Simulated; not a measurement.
# AlGe (doublet): PBE, BLYP, r2SCAN, B97M-V, PBE0, B3LYP, wB97M-V over vertical spin and charge gaps, def2-QZVPP

How well do these functionals follow the top wave-function level for AlGe (doublet) over vertical spin and charge gaps?

Computed with an electronic-structure code, Gaussian basis. Level: def2-QZVPP, all electrons in the functionals.

Plan: PBE, BLYP, r2SCAN, B97M-V, PBE0, B3LYP, wB97M-V, at charge 0, doublet; charge 0, quartet; charge 1, singlet; charge 1, triplet.

8 further runs of the same task are left out: 8 set aside as unsound or not needed. Runs told in other sessions of the task aren't counted.

### 1 The geometry

The geometry is a PBE0/def2-TZVP stationary point (not a proven minimum). No spin-orbit coupling is included. The filled d shell of Ge may be among the frozen orbitals whatever the setting's name suggests.

2 atoms, charge 0, spin multiplicity 2.

Atoms are counted from 1 here; the program's logs count them from 0.

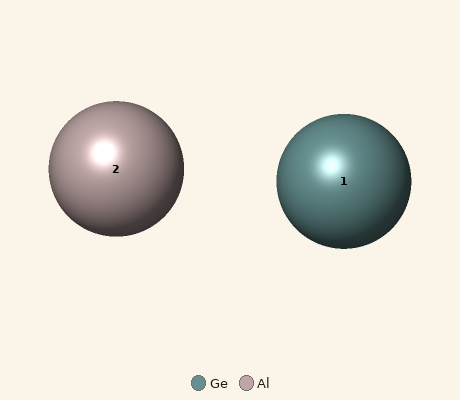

The geometry (germanium teal, aluminium light grey); atoms are numbered from 1 in the order of the file.

No dispersion term is added; B97M-V, wB97M-V hold VV10 nonlocal correlation. B3LYP takes the VWN-RPA correlation.

The geometry shown and the zero of energy belong to the point charge 0, doublet. The yardstick, RCCSD(T), and other wave-function levels (R restricted, U unrestricted, valence and pair active spaces) come from earlier runs.

### 2 PBE, charge 0, doublet

Input file in.yaml:

```yaml
crystal:
  periodic: [false, false, false]
  atoms:
    - {symbol: Ge, position_ang: [0.000000, 0.000000, 0.000000]}
    - {symbol: Al, position_ang: [0.000000, 0.000000, 2.446378]}
basis:
  gaussian: {orbitals: "def2-QZVPP.json"}
magnetization: {spin_polarized: true, initial_magnetization: 1}
hamiltonian: {xc: {name: PBE}}
output: {orbitals: {seedname: orbitals}}
```

On the command line:

```
$ dft run in.yaml --threads 1 --pin off --events-out ev --progress --plain --max-ram 2393MiB
```

The log of the run, shortened:

```text
Functional definition: PBE
  name "PBE"
  cite "Perdew, Burke & Ernzerhof, Phys. Rev. Lett. 77, 3865 (1996) doi:10.1103/PhysRevLett.77.3865"
  parent pbe
[...]
847 factors; their error is unknown
[...]
mean field -63102.42020748 eV, -2318.9711702681 hartree, gradient 6.0e-6 eV, S^2 1.766295; 15 other end points of the search recorded, 0 dependent functions left out
reference -63102.42024173 eV, -2318.9711715268 hartree; 23, 22 occupied and 136, 137 virtual orbitals, 847 factors
Total energy: -63102.42024173 eV, -2318.9711715268 hartree
```

Wall time 50 s (1 thread of Arm Neoverse V1, shared host); peak memory 0.36 GiB.

From the report: ⟨S²⟩ of the determinant 1.766 (pure doublet: 0.75). The determinant of PBE (⟨S²⟩ 1.77) is far from a pure spin state, so its energy mixes those of several spin states; that is harmless only where they are near-degenerate.

### 3 PBE, charge 0, quartet

Changes to in.yaml since step 2:

```diff
@@ -7,3 +7,3 @@
   gaussian: {orbitals: "def2-QZVPP.json"}
-magnetization: {spin_polarized: true, initial_magnetization: 1}
+magnetization: {spin_polarized: true, initial_magnetization: 3}
 hamiltonian: {xc: {name: PBE}}
```

Same command.

The log of the run, shortened:

```text
Functional definition: PBE
  name "PBE"
  cite "Perdew, Burke & Ernzerhof, Phys. Rev. Lett. 77, 3865 (1996) doi:10.1103/PhysRevLett.77.3865"
  parent pbe
[...]
847 factors; their error is unknown
[...]
mean field -63102.73060832 eV, -2318.9825772889 hartree, gradient 2.2e-5 eV, S^2 3.751833; 0 other end points of the search recorded, 0 dependent functions left out
reference -63102.73064522 eV, -2318.9825786446 hartree; 24, 21 occupied and 135, 138 virtual orbitals, 847 factors
Total energy: -63102.73064522 eV, -2318.9825786446 hartree
```

It took 4.1 s on 1 thread of Arm Neoverse V1, shared host.

From the report: ⟨S²⟩ of the determinant 3.752 (pure quartet: 3.75).

From charge 0, doublet: -0.310 eV.

### 4 PBE, charge 1, singlet

Changes to in.yaml since step 3:

```diff
@@ -7,3 +7,4 @@
   gaussian: {orbitals: "def2-QZVPP.json"}
-magnetization: {spin_polarized: true, initial_magnetization: 3}
+total_charge: 1
+magnetization: {spin_polarized: true, initial_magnetization: 0}
 hamiltonian: {xc: {name: PBE}}
```

Launched as before.

The log of the run, shortened:

```text
Functional definition: PBE
  name "PBE"
  cite "Perdew, Burke & Ernzerhof, Phys. Rev. Lett. 77, 3865 (1996) doi:10.1103/PhysRevLett.77.3865"
  parent pbe
[...]
847 factors; their error is unknown
[...]
mean field -63094.93459867 eV, -2318.6960792183 hartree, gradient 5.2e-6 eV, S^2 1.009777; 17 other end points of the search recorded, 0 dependent functions left out
reference -63094.93463723 eV, -2318.6960806355 hartree; 22, 22 occupied and 137, 137 virtual orbitals, 847 factors
Total energy: -63094.93463723 eV, -2318.6960806355 hartree
```

Wall time 64 s (1 thread of Arm Neoverse V1, shared host); peak memory 0.36 GiB.

From the report: ⟨S²⟩ of the determinant 1.010 (pure singlet: 0.00). The determinant of PBE (⟨S²⟩ 1.01) is far from a pure spin state, so its energy mixes those of several spin states; that is harmless only where they are near-degenerate.

From charge 0, doublet: +7.486 eV.

### 5 PBE, charge 1, triplet

Changes to in.yaml since step 4:

```diff
@@ -8,3 +8,3 @@
 total_charge: 1
-magnetization: {spin_polarized: true, initial_magnetization: 0}
+magnetization: {spin_polarized: true, initial_magnetization: 2}
 hamiltonian: {xc: {name: PBE}}
```

The command is unchanged.

The log of the run, shortened:

```text
Functional definition: PBE
  name "PBE"
  cite "Perdew, Burke & Ernzerhof, Phys. Rev. Lett. 77, 3865 (1996) doi:10.1103/PhysRevLett.77.3865"
  parent pbe
[...]
847 factors; their error is unknown
[...]
mean field -63095.15452196 eV, -2318.7041612501 hartree, gradient 5.9e-6 eV, S^2 2.013611; 5 other end points of the search recorded, 0 dependent functions left out
reference -63095.15456278 eV, -2318.7041627502 hartree; 23, 21 occupied and 136, 138 virtual orbitals, 847 factors
Total energy: -63095.15456278 eV, -2318.7041627502 hartree
```

It took 19 s on 1 thread of Arm Neoverse V1, shared host; peak memory 0.32 GiB.

From the report: ⟨S²⟩ of the determinant 2.014 (pure triplet: 2.00).

From charge 0, doublet: +7.266 eV.

### 6 BLYP, charge 0, doublet

Input file in.yaml:

```yaml
crystal:
  periodic: [false, false, false]
  atoms:
    - {symbol: Ge, position_ang: [0.000000, 0.000000, 0.000000]}
    - {symbol: Al, position_ang: [0.000000, 0.000000, 2.446378]}
basis:
  gaussian: {orbitals: "def2-QZVPP.json"}
magnetization: {spin_polarized: true, initial_magnetization: 1}
hamiltonian: {xc: {name: BLYP}}
```

Same command.

The log of the run, shortened:

```text
Functional definition: BLYP
  name "BLYP"
  cite "Becke, Phys. Rev. A 38, 3098 (1988) doi:10.1103/PhysRevA.38.3098"
  cite "Lee, Yang & Parr, Phys. Rev. B 37, 785 (1988) doi:10.1103/PhysRevB.37.785"
[...]
847 factors; their error is unknown
[...]
mean field -63116.56779262 eV, -2319.4910844327 hartree, gradient 7.9e-6 eV, S^2 1.760483; 17 other end points of the search recorded, 0 dependent functions left out
reference -63116.56803031 eV, -2319.4910931676 hartree; 23, 22 occupied and 136, 137 virtual orbitals, 847 factors
Total energy: -63116.56803031 eV, -2319.4910931676 hartree
```

Run time: 63 s. Hardware: 1 thread of Arm Neoverse V1, shared host; peak memory 0.36 GiB.

From the report: ⟨S²⟩ of the determinant 1.760 (pure doublet: 0.75). The determinant of BLYP (⟨S²⟩ 1.76) is far from a pure spin state, so its energy mixes those of several spin states; that is harmless only where they are near-degenerate.

### 7 BLYP, charge 0, quartet

Changes to in.yaml since step 6:

```diff
@@ -7,3 +7,3 @@
   gaussian: {orbitals: "def2-QZVPP.json"}
-magnetization: {spin_polarized: true, initial_magnetization: 1}
+magnetization: {spin_polarized: true, initial_magnetization: 3}
 hamiltonian: {xc: {name: BLYP}}
```

Same command.

The log of the run, shortened:

```text
Functional definition: BLYP
  name "BLYP"
  cite "Becke, Phys. Rev. A 38, 3098 (1988) doi:10.1103/PhysRevA.38.3098"
  cite "Lee, Yang & Parr, Phys. Rev. B 37, 785 (1988) doi:10.1103/PhysRevB.37.785"
[...]
847 factors; their error is unknown
[...]
mean field -63116.80980990 eV, -2319.4999784035 hartree, gradient 9.2e-6 eV, S^2 3.751402; 0 other end points of the search recorded, 0 dependent functions left out
reference -63116.81004979 eV, -2319.4999872195 hartree; 24, 21 occupied and 135, 138 virtual orbitals, 847 factors
Total energy: -63116.81004979 eV, -2319.4999872195 hartree
```

Wall time 4.3 s (1 thread of Arm Neoverse V1, shared host).

From the report: ⟨S²⟩ of the determinant 3.751 (pure quartet: 3.75).

From charge 0, doublet: -0.242 eV.

### 8 BLYP, charge 1, singlet

Changes to in.yaml since step 7:

```diff
@@ -7,3 +7,4 @@
   gaussian: {orbitals: "def2-QZVPP.json"}
-magnetization: {spin_polarized: true, initial_magnetization: 3}
+total_charge: 1
+magnetization: {spin_polarized: true, initial_magnetization: 0}
 hamiltonian: {xc: {name: BLYP}}
```

Same command.

The log of the run, shortened:

```text
Functional definition: BLYP
  name "BLYP"
  cite "Becke, Phys. Rev. A 38, 3098 (1988) doi:10.1103/PhysRevA.38.3098"
  cite "Lee, Yang & Parr, Phys. Rev. B 37, 785 (1988) doi:10.1103/PhysRevB.37.785"
[...]
847 factors; their error is unknown
[...]
mean field -63109.32964661 eV, -2319.2250874728 hartree, gradient 8.0e-6 eV, S^2 1.008395; 17 other end points of the search recorded, 0 dependent functions left out
reference -63109.32990472 eV, -2319.2250969581 hartree; 22, 22 occupied and 137, 137 virtual orbitals, 847 factors
Total energy: -63109.32990472 eV, -2319.2250969581 hartree
```

It took 80 s on 1 thread of Arm Neoverse V1, shared host; peak memory 0.36 GiB.

From the report: ⟨S²⟩ of the determinant 1.008 (pure singlet: 0.00). The determinant of BLYP (⟨S²⟩ 1.01) is far from a pure spin state, so its energy mixes those of several spin states; that is harmless only where they are near-degenerate.

From charge 0, doublet: +7.238 eV.

### 9 BLYP, charge 1, triplet

Changes to in.yaml since step 8:

```diff
@@ -8,3 +8,3 @@
 total_charge: 1
-magnetization: {spin_polarized: true, initial_magnetization: 0}
+magnetization: {spin_polarized: true, initial_magnetization: 2}
 hamiltonian: {xc: {name: BLYP}}
```

Same command.

The log of the run, shortened:

```text
Functional definition: BLYP
  name "BLYP"
  cite "Becke, Phys. Rev. A 38, 3098 (1988) doi:10.1103/PhysRevA.38.3098"
  cite "Lee, Yang & Parr, Phys. Rev. B 37, 785 (1988) doi:10.1103/PhysRevB.37.785"
[...]
847 factors; their error is unknown
[...]
mean field -63109.47455532 eV, -2319.2304127696 hartree, gradient 5.3e-6 eV, S^2 2.003461; 10 other end points of the search recorded, 0 dependent functions left out
reference -63109.47481491 eV, -2319.2304223094 hartree; 23, 21 occupied and 136, 138 virtual orbitals, 847 factors
Total energy: -63109.47481491 eV, -2319.2304223094 hartree
```

Run time: 30 s. Hardware: 1 thread of Arm Neoverse V1, shared host; peak memory 0.36 GiB.

From the report: ⟨S²⟩ of the determinant 2.003 (pure triplet: 2.00).

From charge 0, doublet: +7.093 eV.

### 10 r2SCAN, charge 0, doublet

Input file in.yaml:

```yaml
crystal:
  periodic: [false, false, false]
  atoms:
    - {symbol: Ge, position_ang: [0.000000, 0.000000, 0.000000]}
    - {symbol: Al, position_ang: [0.000000, 0.000000, 2.446378]}
basis:
  gaussian: {orbitals: "def2-QZVPP.json"}
magnetization: {spin_polarized: true, initial_magnetization: 1}
hamiltonian: {xc: {name: r2SCAN}}
```

Same command.

The log of the run, shortened:

```text
Functional definition: r2SCAN
  name "r2SCAN"
  cite "Furness, Kaplan, Ning, Perdew & Sun, J. Phys. Chem. Lett. 11, 8208 (2020) doi:10.1021/acs.jpclett.0c02405"
  cite "Furness, Kaplan, Ning, Perdew & Sun, J. Phys. Chem. Lett. 11, 9248 (2020) doi:10.1021/acs.jpclett.0c03077"
  parent r2scan
[...]
847 factors; their error is unknown
[...]
mean field -63113.47434859 eV, -2319.3774024613 hartree, gradient 3.1e-7 eV, S^2 1.790408; 10 other end points of the search recorded, 0 dependent functions left out
reference -63113.47436802 eV, -2319.3774031753 hartree; 23, 22 occupied and 136, 137 virtual orbitals, 847 factors
Total energy: -63113.47436802 eV, -2319.3774031753 hartree
```

Wall time 1.7 min (1 thread of Arm Neoverse V1, shared host); peak memory 0.42 GiB.

From the report: ⟨S²⟩ of the determinant 1.790 (pure doublet: 0.75). The determinant of r2SCAN (⟨S²⟩ 1.79) is far from a pure spin state, so its energy mixes those of several spin states; that is harmless only where they are near-degenerate.

### 11 r2SCAN, charge 0, quartet

Changes to in.yaml since step 10:

```diff
@@ -7,3 +7,3 @@
   gaussian: {orbitals: "def2-QZVPP.json"}
-magnetization: {spin_polarized: true, initial_magnetization: 1}
+magnetization: {spin_polarized: true, initial_magnetization: 3}
 hamiltonian: {xc: {name: r2SCAN}}
```

Launched as before.

The log of the run, shortened:

```text
Functional definition: r2SCAN
  name "r2SCAN"
  cite "Furness, Kaplan, Ning, Perdew & Sun, J. Phys. Chem. Lett. 11, 8208 (2020) doi:10.1021/acs.jpclett.0c02405"
  cite "Furness, Kaplan, Ning, Perdew & Sun, J. Phys. Chem. Lett. 11, 9248 (2020) doi:10.1021/acs.jpclett.0c03077"
  parent r2scan
[...]
847 factors; their error is unknown
[...]
mean field -63113.67763422 eV, -2319.3848730705 hartree, gradient 3.9e-5 eV, S^2 3.755133; 0 other end points of the search recorded, 0 dependent functions left out
reference -63113.67765275 eV, -2319.3848737515 hartree; 24, 21 occupied and 135, 138 virtual orbitals, 847 factors
Total energy: -63113.67765275 eV, -2319.3848737515 hartree
```

Wall time 12 s (1 thread of Arm Neoverse V1, shared host); peak memory 0.31 GiB.

From the report: ⟨S²⟩ of the determinant 3.755 (pure quartet: 3.75).

From charge 0, doublet: -0.203 eV.

### 12 r2SCAN, charge 1, singlet

Changes to in.yaml since step 11:

```diff
@@ -7,3 +7,4 @@
   gaussian: {orbitals: "def2-QZVPP.json"}
-magnetization: {spin_polarized: true, initial_magnetization: 3}
+total_charge: 1
+magnetization: {spin_polarized: true, initial_magnetization: 0}
 hamiltonian: {xc: {name: r2SCAN}}
```

The command is unchanged.

The log of the run, shortened:

```text
Functional definition: r2SCAN
  name "r2SCAN"
  cite "Furness, Kaplan, Ning, Perdew & Sun, J. Phys. Chem. Lett. 11, 8208 (2020) doi:10.1021/acs.jpclett.0c02405"
  cite "Furness, Kaplan, Ning, Perdew & Sun, J. Phys. Chem. Lett. 11, 9248 (2020) doi:10.1021/acs.jpclett.0c03077"
  parent r2scan
[...]
847 factors; their error is unknown
[...]
mean field -63105.81822497 eV, -2319.0960451079 hartree, gradient 4.6e-6 eV, S^2 1.016067; 15 other end points of the search recorded, 0 dependent functions left out
reference -63105.81824136 eV, -2319.0960457101 hartree; 22, 22 occupied and 137, 137 virtual orbitals, 847 factors
Total energy: -63105.81824136 eV, -2319.0960457101 hartree
```

Wall time 2.5 min (1 thread of Arm Neoverse V1, shared host); peak memory 0.42 GiB.

From the report: ⟨S²⟩ of the determinant 1.016 (pure singlet: 0.00). The determinant of r2SCAN (⟨S²⟩ 1.02) is far from a pure spin state, so its energy mixes those of several spin states; that is harmless only where they are near-degenerate.

From charge 0, doublet: +7.656 eV.

### 13 r2SCAN, charge 1, triplet

Changes to in.yaml since step 12:

```diff
@@ -8,3 +8,3 @@
 total_charge: 1
-magnetization: {spin_polarized: true, initial_magnetization: 0}
+magnetization: {spin_polarized: true, initial_magnetization: 2}
 hamiltonian: {xc: {name: r2SCAN}}
```

Launched as before.

The log of the run, shortened:

```text
Functional definition: r2SCAN
  name "r2SCAN"
  cite "Furness, Kaplan, Ning, Perdew & Sun, J. Phys. Chem. Lett. 11, 8208 (2020) doi:10.1021/acs.jpclett.0c02405"
  cite "Furness, Kaplan, Ning, Perdew & Sun, J. Phys. Chem. Lett. 11, 9248 (2020) doi:10.1021/acs.jpclett.0c03077"
  parent r2scan
[...]
847 factors; their error is unknown
[...]
mean field -63105.97266278 eV, -2319.1017205927 hartree, gradient 8.7e-6 eV, S^2 2.022681; 6 other end points of the search recorded, 0 dependent functions left out
reference -63105.97267926 eV, -2319.1017211983 hartree; 23, 21 occupied and 136, 138 virtual orbitals, 847 factors
Total energy: -63105.97267926 eV, -2319.1017211983 hartree
```

It took 44 s on 1 thread of Arm Neoverse V1, shared host; peak memory 0.37 GiB.

From the report: ⟨S²⟩ of the determinant 2.023 (pure triplet: 2.00).

From charge 0, doublet: +7.502 eV.

### 14 B97M-V, charge 0, doublet

Input file in.yaml:

```yaml
crystal:
  periodic: [false, false, false]
  atoms:
    - {symbol: Ge, position_ang: [0.000000, 0.000000, 0.000000]}
    - {symbol: Al, position_ang: [0.000000, 0.000000, 2.446378]}
basis:
  gaussian: {orbitals: "def2-QZVPP.json"}
magnetization: {spin_polarized: true, initial_magnetization: 1}
hamiltonian: {xc: {name: B97M-V}}
```

Launched as before.

The log of the run, shortened:

```text
Functional definition: B97M-V
  name "B97M-V"
  cite "Mardirossian & Head-Gordon, J. Chem. Phys. 142, 074111 (2015) doi:10.1063/1.4907719"
  cite "Becke, J. Chem. Phys. 107, 8554 (1997) doi:10.1063/1.475007"
  cite "Vydrov & Van Voorhis, J. Chem. Phys. 133, 244103 (2010) doi:10.1063/1.3521275"
  # Of w^i u^j: cxij and so on, Table III.
[...]
  gx(w, u) = cx00 + cx01*u + cx02*u^2 + (cx10 + cx11*u)*w
[...]
  gos(w, u) = cos00 + cos01*u + cos03*u^3 + cos10*w + cos32*w^3*u^2
[...]
      + integral(e_c_pw_mod_opposite_spin*gos(b97_w_opposite, b97_u_opposite)) + vv10(b, c)
847 factors; their error is unknown
[...]
mean field -63101.89719164 eV, -2318.9519497907 hartree, gradient 8.2e-6 eV, S^2 1.769141; 16 other end points of the search recorded, 0 dependent functions left out
reference -63101.89724125 eV, -2318.9519516137 hartree; 23, 22 occupied and 136, 137 virtual orbitals, 847 factors
Total energy: -63101.89724125 eV, -2318.9519516137 hartree
```

It took 3.2 min on 1 thread of Arm Neoverse V1, shared host; peak memory 0.48 GiB.

From the report: ⟨S²⟩ of the determinant 1.769 (pure doublet: 0.75). The determinant of B97M-V (⟨S²⟩ 1.77) is far from a pure spin state, so its energy mixes those of several spin states; that is harmless only where they are near-degenerate.

### 15 B97M-V, charge 0, quartet

Changes to in.yaml since step 14:

```diff
@@ -7,3 +7,3 @@
   gaussian: {orbitals: "def2-QZVPP.json"}
-magnetization: {spin_polarized: true, initial_magnetization: 1}
+magnetization: {spin_polarized: true, initial_magnetization: 3}
 hamiltonian: {xc: {name: B97M-V}}
```

Same command.

The log of the run, shortened:

```text
Functional definition: B97M-V
  name "B97M-V"
  cite "Mardirossian & Head-Gordon, J. Chem. Phys. 142, 074111 (2015) doi:10.1063/1.4907719"
  cite "Becke, J. Chem. Phys. 107, 8554 (1997) doi:10.1063/1.475007"
  cite "Vydrov & Van Voorhis, J. Chem. Phys. 133, 244103 (2010) doi:10.1063/1.3521275"
  # Of w^i u^j: cxij and so on, Table III.
[...]
  gx(w, u) = cx00 + cx01*u + cx02*u^2 + (cx10 + cx11*u)*w
[...]
  gos(w, u) = cos00 + cos01*u + cos03*u^3 + cos10*w + cos32*w^3*u^2
[...]
      + integral(e_c_pw_mod_opposite_spin*gos(b97_w_opposite, b97_u_opposite)) + vv10(b, c)
847 factors; their error is unknown
[...]
mean field -63102.20537991 eV, -2318.9632755005 hartree, gradient 2.2e-5 eV, S^2 3.753154; 0 other end points of the search recorded, 0 dependent functions left out
reference -63102.20543269 eV, -2318.9632774402 hartree; 24, 21 occupied and 135, 138 virtual orbitals, 847 factors
Total energy: -63102.20543269 eV, -2318.9632774402 hartree
```

It took 16 s on 1 thread of Arm Neoverse V1, shared host; peak memory 0.37 GiB.

From the report: ⟨S²⟩ of the determinant 3.753 (pure quartet: 3.75).

From charge 0, doublet: -0.308 eV.

### 16 B97M-V, charge 1, singlet

Changes to in.yaml since step 15:

```diff
@@ -7,3 +7,4 @@
   gaussian: {orbitals: "def2-QZVPP.json"}
-magnetization: {spin_polarized: true, initial_magnetization: 3}
+total_charge: 1
+magnetization: {spin_polarized: true, initial_magnetization: 0}
 hamiltonian: {xc: {name: B97M-V}}
```

Launched as before.

The log of the run, shortened:

```text
Functional definition: B97M-V
  name "B97M-V"
  cite "Mardirossian & Head-Gordon, J. Chem. Phys. 142, 074111 (2015) doi:10.1063/1.4907719"
  cite "Becke, J. Chem. Phys. 107, 8554 (1997) doi:10.1063/1.475007"
  cite "Vydrov & Van Voorhis, J. Chem. Phys. 133, 244103 (2010) doi:10.1063/1.3521275"
  # Of w^i u^j: cxij and so on, Table III.
[...]
  gx(w, u) = cx00 + cx01*u + cx02*u^2 + (cx10 + cx11*u)*w
[...]
  gos(w, u) = cos00 + cos01*u + cos03*u^3 + cos10*w + cos32*w^3*u^2
[...]
      + integral(e_c_pw_mod_opposite_spin*gos(b97_w_opposite, b97_u_opposite)) + vv10(b, c)
847 factors; their error is unknown
[...]
mean field -63094.49579320 eV, -2318.6799534148 hartree, gradient 3.1e-6 eV, S^2 1.023082; 19 other end points of the search recorded, 0 dependent functions left out
reference -63094.49584905 eV, -2318.6799554673 hartree; 22, 22 occupied and 137, 137 virtual orbitals, 847 factors
Total energy: -63094.49584905 eV, -2318.6799554673 hartree
```

It took 3.9 min on 1 thread of Arm Neoverse V1, shared host; peak memory 0.48 GiB.

From the report: ⟨S²⟩ of the determinant 1.023 (pure singlet: 0.00). The determinant of B97M-V (⟨S²⟩ 1.02) is far from a pure spin state, so its energy mixes those of several spin states; that is harmless only where they are near-degenerate.

From charge 0, doublet: +7.401 eV.

### 17 B97M-V, charge 1, triplet

Changes to in.yaml since step 16:

```diff
@@ -8,3 +8,3 @@
 total_charge: 1
-magnetization: {spin_polarized: true, initial_magnetization: 0}
+magnetization: {spin_polarized: true, initial_magnetization: 2}
 hamiltonian: {xc: {name: B97M-V}}
```

Same command.

The log of the run, shortened:

```text
Functional definition: B97M-V
  name "B97M-V"
  cite "Mardirossian & Head-Gordon, J. Chem. Phys. 142, 074111 (2015) doi:10.1063/1.4907719"
  cite "Becke, J. Chem. Phys. 107, 8554 (1997) doi:10.1063/1.475007"
  cite "Vydrov & Van Voorhis, J. Chem. Phys. 133, 244103 (2010) doi:10.1063/1.3521275"
  # Of w^i u^j: cxij and so on, Table III.
[...]
  gx(w, u) = cx00 + cx01*u + cx02*u^2 + (cx10 + cx11*u)*w
[...]
  gos(w, u) = cos00 + cos01*u + cos03*u^3 + cos10*w + cos32*w^3*u^2
[...]
      + integral(e_c_pw_mod_opposite_spin*gos(b97_w_opposite, b97_u_opposite)) + vv10(b, c)
847 factors; their error is unknown
[...]
mean field -63094.67218416 eV, -2318.6864356631 hartree, gradient 1.1e-5 eV, S^2 2.010034; 8 other end points of the search recorded, 0 dependent functions left out
reference -63094.67224233 eV, -2318.6864378008 hartree; 23, 21 occupied and 136, 138 virtual orbitals, 847 factors
Total energy: -63094.67224233 eV, -2318.6864378008 hartree
```

It took 86 s on 1 thread of Arm Neoverse V1, shared host; peak memory 0.43 GiB.

From the report: ⟨S²⟩ of the determinant 2.010 (pure triplet: 2.00).

From charge 0, doublet: +7.225 eV.

[end of part 1 of 2]
